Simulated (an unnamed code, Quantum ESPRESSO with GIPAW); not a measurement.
# ¹⁷O MAS NMR of LiOH·H₂O at two fields

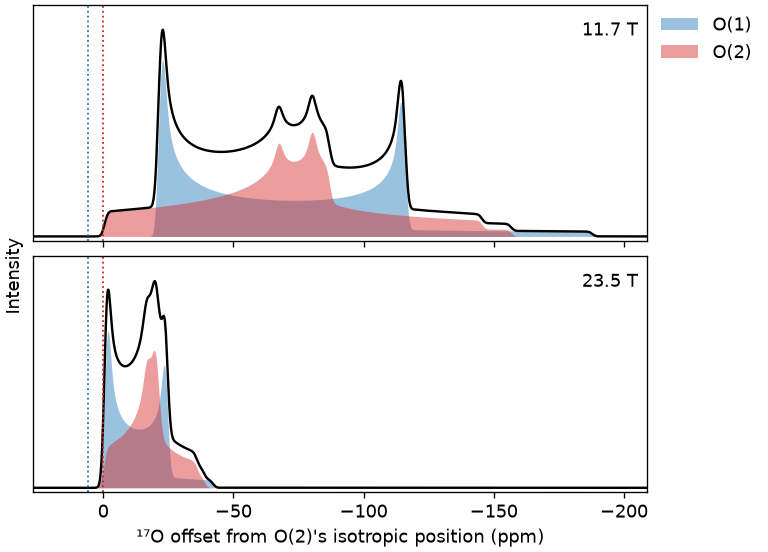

LiOH·H₂O in the monoclinic space group C2/m. Shieldings were computed by the GIPAW method with PBEsol in Quantum ESPRESSO, after the atoms had been relaxed in the given cell. The field gradients at the nuclei come from a PBEsol calculation by the unnamed code on the same atoms. ¹⁷O has spin 5/2. Drawn is its central transition under fast spinning, to second order in the quadrupolar coupling, with 2.3 ppm of broadening; dotted lines mark the isotropic shifts.

| site | neighbours | atoms in the computed cell | offset (ppm) | C_Q (MHz) | η |
| --- | --- | --- | --- | --- | --- |
| O(1) | the oxygen of a hydroxyl group | 2 | 5.8 | 7.68 | 0.02 |
| O(2) | the oxygen of a water molecule | 2 | 0.0 | 6.54 | 0.83 |

The steps and horns of the line aren't separate sites; they belong to crystallites turned differently against the field. The second-order effect pulls the line to the right of its isotropic position, the centre of gravity of O(1) by 77.5 ppm at 11.7 T and by 19.2 ppm at 23.5 T. In ppm it falls with the square of the field, so the line also narrows by the same factor, 4.0.

Measured cost of this study's runs, whether or not they are used above (PBEsol, LiH3O2, 12 atoms, k-mesh 4×4×6), on shared hosts:

| program | run | cutoff | hardware | wall time |
| --- | --- | --- | --- | --- |
| unnamed code | SCF and fields at the nuclei | 420 eV | 4 threads of Arm Neoverse V2 | 2.1 s |

Each time is that of one step. Some steps read the files of earlier runs, which need not all be listed here.

[This study's Quantum ESPRESSO runs used a patched development version (8.0dev).]
